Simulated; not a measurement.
# NbSi₂: reflectivity from infrared to ultraviolet

NbSi₂ in the hexagonal space group P6₂22, a = 4.819 Å and c = 6.592 Å. The run used r²SCAN, from independent transitions between the bands, on a mesh of 6 × 6 × 3 k-points. The carriers enter as a Drude term with a damping of 0.10 eV, which is set by hand. The field points across the optic axis.

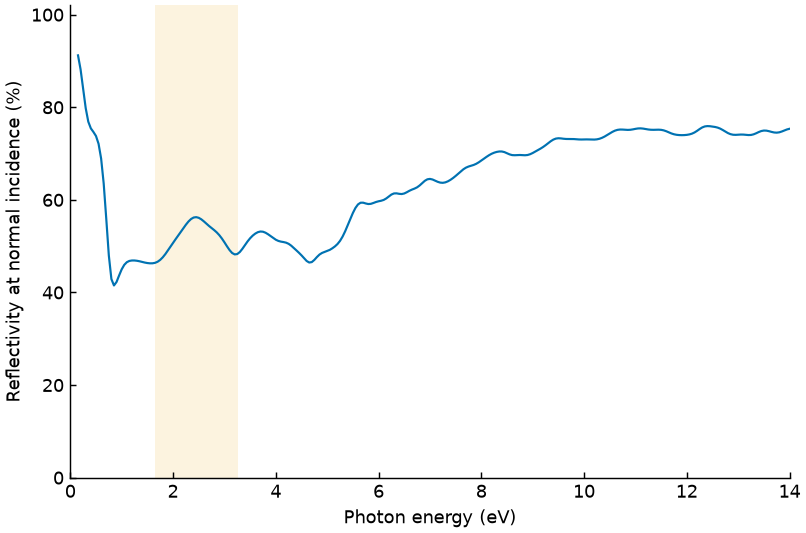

At 0.5 eV the metal reflects 74 % of the light. Within the visible range (shaded) the value runs between 46 and 56 %. The carriers alone would have a plasma energy of 3.0 eV; transitions between bands shape the curve as well.

The mesh is coarse for a metal, so the part at low energy may not be settled. Local fields are left out.

Unless a measurement is named, the values are calculated.

Measured cost: 4.4 min on 4 threads of Arm Neoverse V1, shared host (SCF and optical response, r2SCAN, NbSi2, 9 atoms, k-mesh 6×6×4, cutoff 500 eV, dense mesh 6×6×3).
